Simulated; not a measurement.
# Bands by layer and vacuum level of the (110) face of bcc Ta (6-atom slab)

Aim: the bands that angle-resolved photoemission would see on the (110) face of bcc Ta (6-atom slab), and the vacuum level. Spin–orbit coupling is left out of the bands unless a step names it.

Calculated with an electronic-structure code; DFT, PBEsol, plane-wave PAW, default files, scalar-relativistic.

### Step 1. The structure

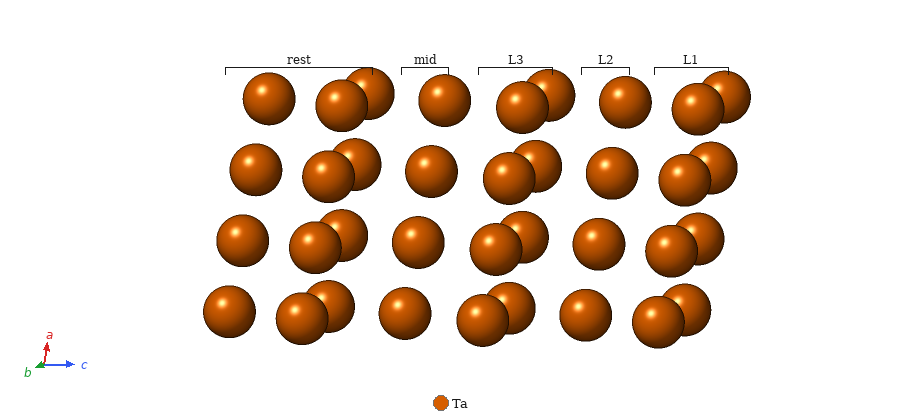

Start, viewed from the side, with the c axis across the page; tantalum orange. 3×1×1 cells are drawn. Some periodic images of atoms are drawn too.

The cell holds 6 atoms: 6 Ta. Its edges and angles: a = 2.860 Å, b = 4.671 Å, c = 24.676 Å, α = 90.0°, β = 90.0°, γ = 144.7°. It derives from Ta. How the cell was made: stoichiometric; both faces alike. Regions: L1, 1 atom (1 Ta); L2, 1 atom (1 Ta); L3, 1 atom (1 Ta); mid, 1 atom (1 Ta); rest, 2 atoms (2 Ta). Vacuum lies along c.

### Step 2. Bands by layer

The main run: bands along the zone's path, each state's share in the top and middle regions, the DOS and the planar potential.

Input file input.yaml:

```yaml
crystal:
  lattice:
    - [2.8601008575, 0.0, 0.0]
    - [-3.81346781, 2.6965289483, 0.0]
    - [0.0, 0.0, 24.6763128564]
  atoms:
    - { symbol: Ta, position: [1.0, 1.0, 0.7299215458] }
    - { symbol: Ta, position: [1.0, 0.5, 0.6405974696] }
    - { symbol: Ta, position: [1.0, 1.0, 0.547317899] }
    - { symbol: Ta, position: [1.0, 0.5, 0.452682101] }
    - { symbol: Ta, position: [1.0, 1.0, 0.3594025304] }
    - { symbol: Ta, position: [1.0, 0.5, 0.2700784542] }
kpoints:
  mp_grid: { grid: [22, 22, 1] }
scf:
  occupations: { method: fermi_dirac, width: 0.05 }
  n_extra_bands: 8
hamiltonian:
  xc: pbesol
  pseudopotentials: { kind: paw }
output:
  forces: true
  write_potential: true
  volumetric_format: []
  dos:
    projected: true
    de: 0.05
    e_range: [-30, 12]
    method: { smearing: { sigma: 0.15, scheme: gaussian } }
  eigenstates:
    kpoints:
      - [0.5, 0.0, 0.0]
      - [0.45833333, 0.0, 0.0]
      - [0.41666667, 0.0, 0.0]
      - [0.375, 0.0, 0.0]
      - [0.33333333, 0.0, 0.0]
      - [0.29166667, 0.0, 0.0]
      # [... 32 more points ...]
      - [0.05, 0.05, 0.0]
      - [0.025, 0.025, 0.0]
    e_range: [-8.0, 4.0]
    unfold:
      supercell_matrix: [[1, 0, 0], [0, 1, 0], [0, 0, 1]]
      layers:
        axis: 3
        edges: [0.10798, 0.406042, 0.406142, 0.593858, 0.593958, 0.89202]
```

Command:

```
$ dft run input.yaml --threads 4 --pin off --max-ram 8192MiB --backend cpu --events-out ev --progress --plain --runs-dir out
```

Numbers of over 12 decimals in the logs are rounded to 6 here.

The log of the run:

```text
scf.n_extra_bands = 8 over 39 filled bands (N_el = 78.0): the run solves 47 bands
Engine: dft, x86_64-unknown-linux-gnu
Pseudopotentials: kind: paw
Pseudopotential: Ta, paw, valence charge 13, recommended cutoff 420 eV (normal), Ta.paw
Functional definition: PBEsol
  exchange = pbesol_x
  correlation = pbesol_c
Crystal: 6 atoms, lattice volume = 190.312 Å³
Basis set: ecut = 420 eV, 3733 PW (Γ), exchange–correlation on 40×64×360 points (8 copies of the dense FFT grid, shifted against one another)
Bands: 47, of which v1, the nominal top of the filled ones, is band 39 counted from 1 (38 counted from 0)
Symmetry: 8 space group operations
Space group: Cmme (ITA 67), of the structure as read, at distance tolerance 5.8e-5 Å
k-points: 133 of 484
Non-local potential: Ta, projectors of the file, l = 0: 3, l = 1: 2, l = 2: 2, l = 3: 1
PAW form: soft (Blöchl's): semilocal exchange-correlation on the pseudo side does not see the compensation charge
PAW frozen core: Ta, regenerated for the run's functional, and the local potential with it (the file was generated under x = pbe(κ = 0.804, μ = 0.219515), c = pbe(β = 0.066725))
PAW one-centre angular grid: Ta, 590 points (default); XC on 64 Gauss nodes
Initial density: superposition of atomic densities (neutral atoms: chi_scale 0, normalization atom), corrected by the library's trained network
Initial wavefunctions: pseudopotential atomic-orbital guess
Functional: x = pbesol(κ = 0.804, μ = 0.123457), c = pbesol(β = 0.046)
SCF iter   1: F=—  HF=-58836.655029 eV  |F-HF|=—  |Δ(HF+E_count)|=         —  Δρ=1.05e-2  dr2=9.10e0  ethr=1.77e-3  ⟨swp⟩=8.5  Hψ=29267  notcnv=0  defer=19
preconditioner: auto → LDOS  [metal: Δε(μ)=0.002 eV  Ē_g=3.997 eV  σ=0.050 eV  W_gap=0.01  n_scr=30 (ndim 8)  ℏωp=14.7 eV  f_vac=0.380  D(μ)=7.55/eV (n_scr^D=64)  β→1.0]
SCF iter   2: F=—  HF=-58836.505507 eV  |F-HF|=—  |Δ(HF+E_count)|=   1.50e-1  Δρ=2.35e-3  dr2=4.10e-2  ethr=1.77e-3  ⟨swp⟩=3.2  Hψ=8178  notcnv=0  defer=90
SCF iter   3: F=—  HF=-58836.505391 eV  |F-HF|=—  |Δ(HF+E_count)|=   1.16e-4  Δρ=9.69e-4  dr2=9.12e-3  ethr=5.26e-5  ⟨swp⟩=2.8  Hψ=11394  notcnv=0  defer=122
SCF iter   4: F=—  HF=-58836.504684 eV  |F-HF|=—  |Δ(HF+E_count)|=   7.07e-4  Δρ=2.49e-4  dr2=4.79e-4  ethr=1.17e-5  ⟨swp⟩=2.0  Hψ=10127  notcnv=0  defer=122
SCF iter   5: F=—  HF=-58836.504622 eV  |F-HF|=—  |Δ(HF+E_count)|=   6.24e-5  Δρ=5.54e-5  dr2=1.14e-5  ethr=6.14e-7  ⟨swp⟩=3.0  Hψ=11299  notcnv=0  defer=122
SCF iter   6: F=—  HF=-58836.504459 eV  |F-HF|=—  |Δ(HF+E_count)|=   1.62e-4  Δρ=1.87e-5  dr2=1.32e-6  ethr=1.46e-8  ⟨swp⟩=2.5  Hψ=10897  notcnv=0  defer=121
SCF iter   7: F=—  HF=-58836.504460 eV  |F-HF|=—  |Δ(HF+E_count)|=   6.21e-7  Δρ=5.89e-6  dr2=1.52e-7  ethr=1.69e-9  ⟨swp⟩=2.8  Hψ=11267  notcnv=0  defer=121
SCF iter   8: F=-58836.504460 eV  HF=-58836.504460 eV  |F-HF|=2.17e-8  |Δ(HF+E_count)|=   3.93e-8  Δρ=1.66e-6  dr2=3.09e-8  ethr=1.28e-10  ⟨swp⟩=21.0  Hψ=55196  notcnv=0
SCF 1 converged in 8 iterations: F = -58836.504460 eV  dr2 = 3.09e-8
  greatest PAW one-centre occupation: 1.000 electrons in one spin orbital (limit 2), on the Ta atom at site 4 (counted from 0), in its partial waves of l = 0
NSCF: frozen V_eff on 40 k-points
WARN: The output density's exchange-correlation potential varies sharply where the density is thin. Do not read a vacuum level from v_tot or v_xc, or from such a field of the output density. On a cell that repeats whose density bears no net charge and no dipole along the vacuum's axis use v_es (v_loc + v_h of the components); under efield.dipole_correction with no amplitude use v_es + v_field, which holds any externa [...]
SCF converged after 8 iterations
Free energy (F): -58836.504460 eV
Harris-Foulkes:  -58836.504460 eV  (|F-HF|=2.17e-8)
Internal energy: -58836.441248 eV  (E = F + TS)
E sigma→0 (E₀):  -58836.472854 eV
Entropy (-TS):   -0.063212 eV (-10.535 meV/atom)
Fermi energy:    8.579395 eV
--- Per-component energies (eV) ---
  E_band       = -1409.741999
  E_kinetic    = 2194.283994
  E_local      = -62569.665436  (includes V_loc(G=0)·N_el)
  E_nonlocal   = 107.039446
  E_hartree    = 30384.284567
  E_xc         = -1298.973886
  E_vxc        = -1219.053117  (∫ρ·V_xc dr)
  E_paw        = -49635.367833  (= ΣΔE_a)
  E_vpaw       = -690.937008  (= ΣTr[D̂ρ^β])
  E_aug_tail   = 0.000864  (compensation charges beyond the density's cutoff)
  E_ewald      = 21980.675156
  E_core_change = 1.281879  (= ΣΔE_core)
  E_smearing   = -0.063212  (= −TS)
  E_closure    = -0.000000  (closes the sum)
  Σ components = -58836.504460   (vs F -58836.504460, Δ=0.00e0)
--- Forces (eV/Å), atoms counted from 1 ---
  atom   1  Ta     0.00000000     0.00000000    -0.00998234
  atom   2  Ta     0.00000000    -0.00000000     0.00835698
  atom   3  Ta     0.00000000     0.00000000    -0.16445960
  atom   4  Ta     0.00000000    -0.00000000     0.16445960
  atom   5  Ta     0.00000000     0.00000000    -0.00835698
  atom   6  Ta     0.00000000    -0.00000000     0.00998234
  max |Σ_I F_I| component: 2.95e-17 eV/Å
--- Band table (eV; the first three rows and the last of 133) ---
  k-point 0: bands = [... 35 lower, 8.2033, 8.8080, 8.8123, 9.0033, 9.2100, 9.2794, 9.2818, 9.6495, ... 4 higher]
  k-point 1: bands = [... 35 lower, 8.2055, 8.7271, 8.8076, 8.9477, 9.1919, 9.2838, 9.2928, 9.5770, ... 4 higher]
  k-point 2: bands = [... 35 lower, 8.2037, 8.5295, 8.7265, 8.8692, 9.0683, 9.2225, 9.3968, 9.4985, ... 4 higher]
  k-point 132: bands = [... 35 lower, 7.5996, 8.8558, 8.9066, 10.3935, 10.5233, 10.6334, 10.7424, 10.8870, ... 4 higher]
```

Run time: 27 s. Hardware: 4 threads of Intel Xeon at 2.80GHz (Skylake/Cascade Lake), shared host; peak memory 1.1 GiB.

Numbers from this step:

```yaml
free_energy: -58836.5045 eV
energy_at_zero_smearing: -58836.4729 eV
smearing_term_ts: 0.06321 eV
fermi_energy: 8.579 eV
symmetry_operations: 8
zero_of_energy: Fermi level
share_of_occupied_states_in_no_projected_shell: 0.0163 of the occupied states in the window
dos_at_the_fermi_level: 7.668 states/eV/cell
work_function_upper_face: 4.807 eV
work_function_lower_face: 4.807 eV
```

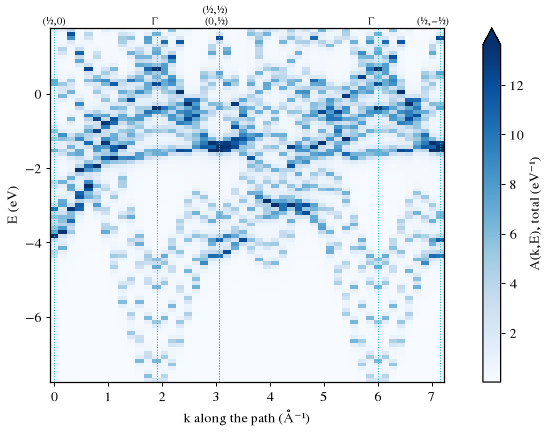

A(k,E), total over k along the path and E. Zero: Fermi level.

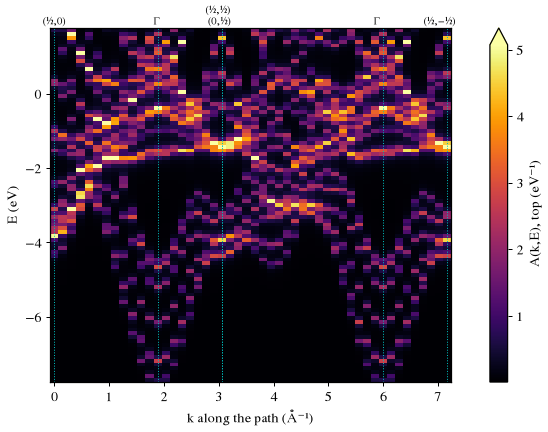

A(k,E), top over k along the path and E. Zero: Fermi level.

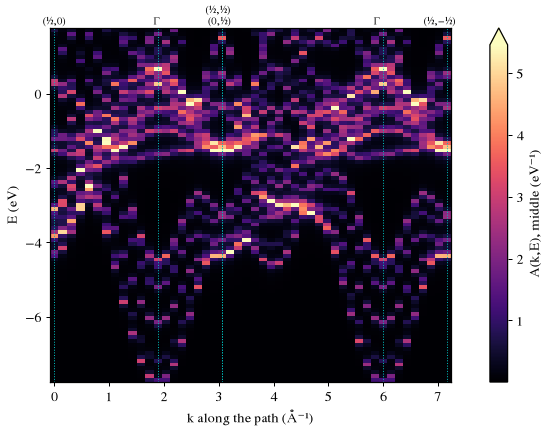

A(k,E), middle over k along the path and E. Zero: Fermi level.

Peaks of A(k,E) at the labelled points: for each region the eleven nearest the zero at most, each over 6 % of that point's highest, and the highest may be left out; weight and spread sum the levels within three half widths or 0.3 eV, so near peaks share levels. Peaks of the spectral function, the first 40 of 122 rows:

```csv
point,weight on,E (eV),A (1/eV),weight near the peak,rms spread of levels (eV)
"(½,0)",total,-2.42,6.298,1,0
"(½,0)",total,-1.54,6.551,1,0
"(½,0)",total,-1.18,6.876,2,0.102
"(½,0)",total,-0.98,6.835,2,0.102
"(½,0)",total,0.3,10.18,2,0.025
"(½,0)",top,-2.42,1.912,0.303,0
"(½,0)",top,-1.54,1.791,0.271,0
"(½,0)",top,-1.18,2.252,0.762,0.101
"(½,0)",top,-0.98,2.953,0.762,0.101
"(½,0)",top,0.3,2.948,0.578,0.025
"(½,0)",middle,-3.08,4.66,1.083,0.089
"(½,0)",middle,-2.42,2.474,0.394,0
"(½,0)",middle,-1.54,2.966,0.458,0
"(½,0)",middle,-1.18,2.368,0.474,0.089
"(½,0)",middle,-0.98,0.927,0.474,0.089
"(½,0)",middle,0.3,4.284,0.843,0.025
Γ,total,-1.64,6.97,2,0.07
Γ,total,-1.52,7.155,2,0.07
Γ,total,-0.98,6.62,1,0
Γ,total,-0.48,8.834,3,0.053
Γ,total,-0.38,14.01,3,0.053
Γ,total,0.24,13.17,3,0.091
Γ,total,0.42,8.056,6,0.203
Γ,total,0.7,15.49,4,0.114
Γ,total,1.08,7.355,2,0.073
Γ,total,1.22,7.341,2,0.073
Γ,total,1.62,6.419,1,0
Γ,top,-1.64,2.457,0.802,0.069
Γ,top,-1.52,3.199,0.802,0.069
Γ,top,-0.98,1.546,0.226,0
Γ,top,-0.48,3.672,1.203,0.053
Γ,top,-0.38,5.438,1.203,0.053
Γ,top,0.24,3.945,0.925,0.092
Γ,top,0.42,2.62,1.727,0.202
Γ,top,0.7,4.327,1.136,0.12
Γ,top,1.08,3.266,0.902,0.073
Γ,top,1.22,3.232,0.902,0.073
Γ,top,1.62,2.31,0.359,0
Γ,middle,-1.66,2.101,0.397,0.054
Γ,middle,-0.98,3.527,0.548,0
```

The DOS has structure finer than the step of the table below, so its rows give means over 1 eV, whole bins alone (the curve runs from -9.57 to 1.43 eV). Peaks (eV: height): total -3.0: 6.59, -1.4: 11.5, -0.5: 10.7; Ta 5d -3.0: 5.57, -1.4: 11.0, -0.5: 9.11; Ta 6s -5.8: 0.808, -4.2: 1.45, -0.5: 1.06; Ta 6p* -3.0: 0.149, -1.4: 0.296, -0.4: 0.542.

* holds the states left over by the projection beside any projected weight of its own. The DOS by E, zero at the Fermi level; means over each step; values in states/eV/cell:

```csv
E (eV),total,Ta 5d,Ta 6s,Ta 6p*
-9,0,0,0,0
-8,0.0540,1.2e-4,0.0533,4.9e-4
-7,0.365,0.00660,0.351,0.00794
-6,0.677,0.0522,0.602,0.0223
-5,1.32,0.345,0.933,0.0437
-4,3.79,2.42,1.29,0.0801
-3,5.39,4.47,0.801,0.119
-2,4.61,4.32,0.167,0.117
-1,9.23,8.51,0.422,0.300
0,7.86,6.63,0.709,0.516
```

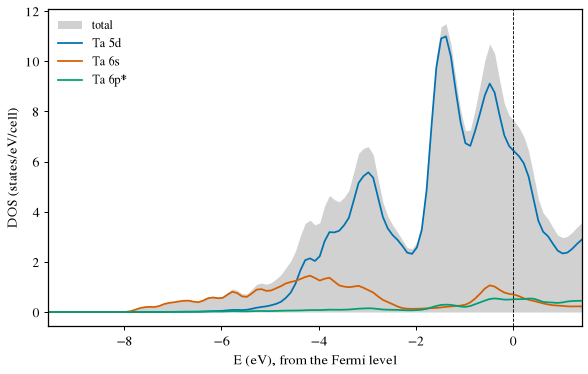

DOS, plotted against E.

Sums over each group's atoms; a table of it gives point samples, which can step over narrow peaks. DOS of the group against E, zero at the Fermi level; 7 of 10 lines; values in states/eV:

```csv
E (eV),other layers: Ta 5d,layer 1: Ta 5d,layer 3: Ta 5d,middle: Ta 5d,layer 2: Ta 5d,other layers: Ta 6s,layer 1: Ta 6s
-9,0,0,0,0,0,0,0
-8,6.9e-6,4.2e-6,0,0,2.7e-6,0.00287,7.3e-4
-7,0.00226,0.00126,8.6e-4,8.6e-4,0.00100,0.129,0.0431
-6,0.0154,0.00914,0.00967,0.00967,0.00624,0.202,0.0920
-5,0.0851,0.0421,0.0481,0.0481,0.0430,0.298,0.153
-4,0.778,0.284,0.402,0.402,0.494,0.450,0.223
-3,1.83,0.763,0.869,0.869,1.07,0.300,0.186
-2,0.984,0.525,0.369,0.369,0.458,0.0533,0.0424
-1,2.34,1.32,1.28,1.28,1.02,0.117,0.0807
0,2.13,1.21,1.12,1.12,0.923,0.253,0.172
1,0.930,0.593,0.290,0.290,0.337,0.0942,0.0725
```

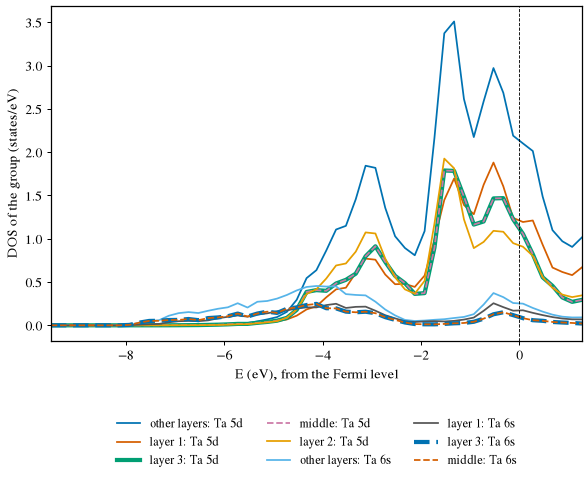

DOS of the group against E.

This run's widths, added to any smearing of the DOS itself: Gaussian 0.3 eV, Lorentzian 0.2 eV plus 0.05 an eV of depth. The intensity by binding energy, zero at the Fermi level; values in % of the maximum within 13 eV:

```csv
binding energy (eV),21.2 eV,100 eV,1486.7 eV,5414.7 eV
-1,2.67,2.73,2.70,2.76
0,43.7,44.7,44.2,45.2
1,87.7,88.7,87.7,88.2
2,45.1,45.7,45.2,45.5
3,51.5,52.4,53.0,55.2
4,27.0,28.4,29.5,33.0
5,6.22,7.56,8.04,10.8
6,1.89,2.82,3.10,4.93
7,0.814,1.35,1.52,2.60
8,0.459,0.593,0.641,0.917
9,0.312,0.350,0.363,0.441
```

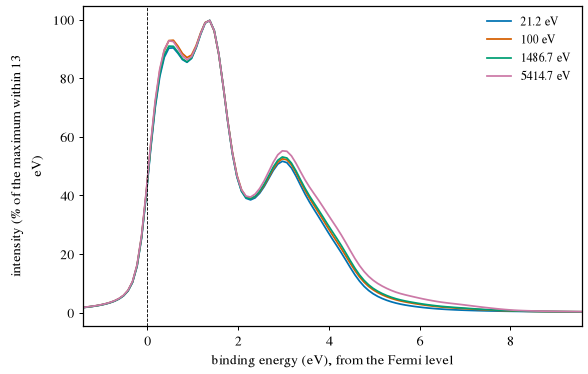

Intensity against binding energy.

Maxima picked by a test of local sharpness, so broad peaks and shoulders can be missing; peaks within 0.45 eV of a curve's cut are left out. Valence peaks, by row:

```csv
photon energy (eV),binding energy (eV),height (% of the maximum within 13 eV),main shell,its share (%)
21.2,3,51.73,Ta 5d,99.79
21.2,1.35,100,Ta 5d,99.86
21.2,0.55,90.62,Ta 5d,99.73
100,3,52.59,Ta 5d,97.16
100,1.35,100,Ta 5d,99.37
100,0.55,93.26,Ta 5d,98.26
1487,3,53.23,Ta 5d,96.54
1487,1.35,100,Ta 5d,99.24
1487,0.5,91.27,Ta 5d,97.79
5415,3,55.37,Ta 5d,91.87
5415,1.35,100,Ta 5d,98.19
5415,0.5,93.05,Ta 5d,94.78
```

The planar mean, electrostatic potential oscillates, so the rows of the table below give means over windows of 2.26 Å about each position, cut where the curve ends. Its maxima inside the range that stand out by 2 % of the span (Å: eV): 7.8: -2.50, 10.0: -1.53, 12.3: -1.21, 14.7: -1.53, 16.9: -2.50. Its minima: 6.7: -19.6, 8.9: -19.5, 11.1: -19.3, 13.6: -19.3, 15.8: -19.5, 18.0: -19.6.

From the Fermi level. The planar mean, electrostatic potential by z; means over each step:

```csv
z (Å),"planar mean, electrostatic potential (eV)"
1.13,4.81
3.39,4.72
5.65,-4.93
7.91,-11.0
10.17,-9.97
12.43,-9.63
14.69,-9.97
16.95,-11.0
19.21,-3.00
21.47,4.75
23.73,4.81
```

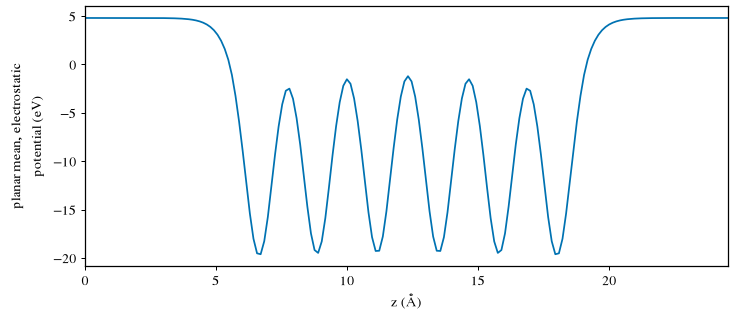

Planar mean, electrostatic potential, plotted against z.

Shapes are the site's partial DOS without matrix elements, which overweights lines from ligand s bands. Table of intensity, Ta L-beta5 by emission energy less the core level's binding energy, zero at the Fermi level; read off at these points:

```csv
emission energy less the core level's binding energy (eV),"intensity, Ta L-beta5 (% of the unpolarised maximum)"
-9.5,12.3
-9.0,13.9
-8.5,16.0
-8.0,18.5
-7.5,21.6
-7.0,25.3
-6.5,30.0
-6.0,35.7
-5.5,42.5
-5.0,50.4
-4.5,59.3
-4.0,68.6
-3.5,77.8
-3.0,86.2
-2.5,93.3
-2.0,98.2
-1.5,100.0
-1.0,97.9
-0.5,91.8
0.0,82.5
0.5,71.3
1.0,60.1
```

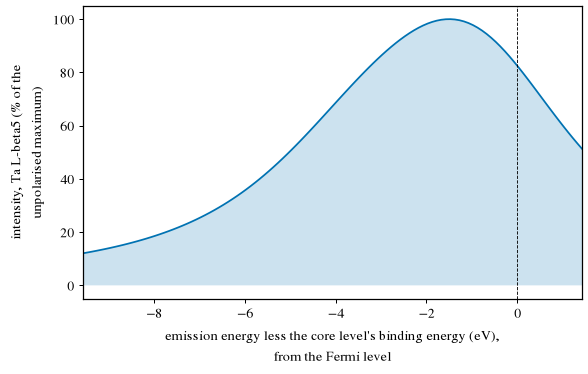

Intensity, Ta L-beta5 against emission energy less the core level's binding energy.

Recipe: projected DOS times atomic cross section and asymmetry factor (linear light, 54.7° from the polarisation), occupied states only, Fermi edge at 20 K, a Lorentzian width of 0.2 eV growing by 0.05 eV per eV of binding energy, and a resolution of 0.3 eV. Each atom is damped by exp[−depth/(λ cos θ)], θ = 0° from the normal, λ from the universal curve. The files freeze Ta 4f, so the spectra stop above those lines. Curves are cut 10 eV under the photon energy, above any shell that the free atom's threshold puts out of reach, or at the lower edge of the window: 9.6 eV at 21.2 eV, 9.6 eV at 100 eV, 9.6 eV at 1486.7 eV and 9.6 eV at 5414.7 eV. A star in tables and legends marks shells that hold the states left over by the projection (1.6 % of the filled ones), a stand-in for orbitals that the files don't project on. Matrix elements of the solid and inelastic losses aren't modelled, nor non-dipole terms, which matter above 3 keV.

Share of each shell in the spectrum's area (%), by photon energy:

```csv
shell,21.2 eV,100 eV,1486.7 eV,5414.7 eV
Ta 6s,0.1,3.0,3.7,8.7
Ta 5d,99.7,96.8,96.0,90.7
```

(Continued in part 2 of 2.)

[Logs are printed without paths, hosts, clocks, repeated set-up lines and the standing remarks that a program may print on its own settings, such as how far it seeks lower states.]

[Hosts, paths, dates, database ids (printed as entryN), source tags and the programs' standing remarks are cut or masked in the printed files.]

[Maps of the electrostatic potential energy from the program leave out the sawtooth potential of an applied field or a dipole correction, so their vacuum need not be flat; work functions include it.]
